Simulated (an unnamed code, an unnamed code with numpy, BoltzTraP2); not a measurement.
## CdTe: |S| of holes against n = N_ionised, fitted and tested on a withheld row

System: CdTe, 2 Cd and 2 Te in the cell, space group Cmc2_1. Cell as run: a = 4.524, b = 4.524, c = 7.428 Å, angles 90.0, 90.0, 120.0°, 4 atoms. From the study “What limits the mobility in CdTe”.

Method: DFT LDA, scalar-relativistic, plane waves, PAW (unnamed code). Settings shared by all rows: cutoff 420 eV. The relaxation-time mobilities include in-scattering, computed again from the inputs after a first pass without it. The continuum model cannot tell whether a carrier traps itself on a few atoms, as holes do in many halides and oxides. Two models stand side by side: the polaron model dresses the carrier and counts polar modes alone, while the relaxation-time model keeps the bare mass and adds acoustic and impurity scattering, so their mobilities need not agree. Hellwarth's formula also reads low where kT is well under the phonon energy, by about 3kT/2ħω. These are closed-form models on parabolic, isotropic bands, good for trends.

Parabolic valleys; elastic rates added, polar scattering with in-scattering (Rode's ladder).

Results; the value marked ? is withheld:

| n = N_ionised (cm⁻³) | \|S\| of holes (μV/K) |
| --- | --- |
| 1.000e15 | 1112 |
| 1.000e16 | 915 |
| 1.000e17 | 722 |
| 1.000e18 | 538 |
| 1.000e19 | ? |
| 1.000e20 | 163 |

Q: What |S| of holes should the row at n = N_ionised = 1.000e19 cm⁻³ hold? Fit a suitable law to the other rows.

**Law.** For a non-degenerate semiconductor the Seebeck coefficient moves by (k/e) ln 10 = 198 μV/K for each decade of carriers, a straight line in log10 n. Only rows with |S| over 200 μV/K (a picked bound, near the onset of degeneracy) and past any maximum of |S| are used. In symbols, S = c0 + c1 log10 n, with |S| of holes in μV/K.

**Fit.** Least squares on 4 rows: the means are 16.5 for log10 n and 821.75 for the value; the sums about the means are Sxx = 5 and Sxy = -957.5. So c1 = Sxy/Sxx = -191.5 and c0 = 821.75 − c1 × 16.5 = 3981.5.

| n = N_ionised (cm⁻³) | log10 n | computed | fit | computed − fit |
| --- | --- | --- | --- | --- |
| 1.000e15 | 15 | 1112 | 1109.0 | 3.0 |
| 1.000e16 | 16 | 915 | 917.5 | -2.5 |
| 1.000e17 | 17 | 722 | 726.0 | -4.0 |
| 1.000e18 | 18 | 538 | 534.5 | 3.5 |

The slope is -192 μV/K a decade, 97 % of the non-degenerate 198.

**Prediction.** At n = N_ionised = 1.000e19 cm⁻³, log10 n = 19, so the law predicts 343.0 μV/K. The computed value is 353 μV/K, 10.0 above the prediction (2.9 % of it). The row lies beyond the fitted rows, so this is an extrapolation. The miss is 3 times the rms residual of the fit, 3.3.

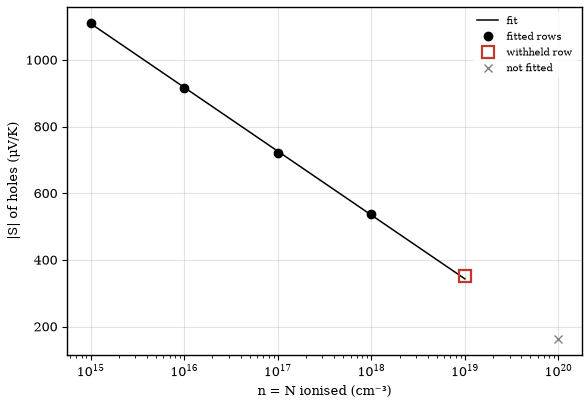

The rows, the fitted law and the withheld row.

Measured cost of this study's runs, whether or not they are used above (CdTe, 4 atoms), all on 2 threads of Intel Xeon Platinum 8488C (Sapphire Rapids), shared host:

| program | run | level | k-mesh | cutoff | dense mesh | runs | wall time |
| --- | --- | --- | --- | --- | --- | --- | --- |
| unnamed code | SCF | LDA | 4×4×4 | 420 eV | – | 1 | 3.5 s |
| unnamed code | cell relaxation | LDA | 10×10×6 | 420 eV | – | 1 | 2.1 min |
| unnamed code | cell relaxation | LDA | 9×9×4 | 420 eV | – | 2 | 26 to 28 s each |
| unnamed code | SCF, dense-mesh levels and bands, from a saved state | LDA | 9×9×4 | 420 eV | 18×18×8 | 1 | 80 s |
| unnamed code | SCF and states at listed k-points, from a saved state | LDA | 9×9×4 | 420 eV | – | 1 | 25 s |
| BoltzTraP2 | BoltzTraP2 interpolation and integration | LDA | – | – | 18×18×8 | 1 | 4.6 s |
| unnamed code | relaxation of atoms and states at listed k-points | LDA | 6×6×4 | 420 eV | – | 8 | 11 to 29 s each |
| unnamed code | SCF | LDA, spin-orbit | 6×6×4 | 420 eV | – | 1 | 32 s |
| unnamed code | relaxation of atoms | LDA | 6×6×4 | 420 eV | – | 1 | 14 s |
| unnamed code | DFPT phonons | LDA | 9×9×4 | 420 eV | – | 1 | 6.6 min |

[Hosts, paths, dates, database ids (printed as entryN), source tags and the programs' standing remarks are cut or masked in the printed files.]
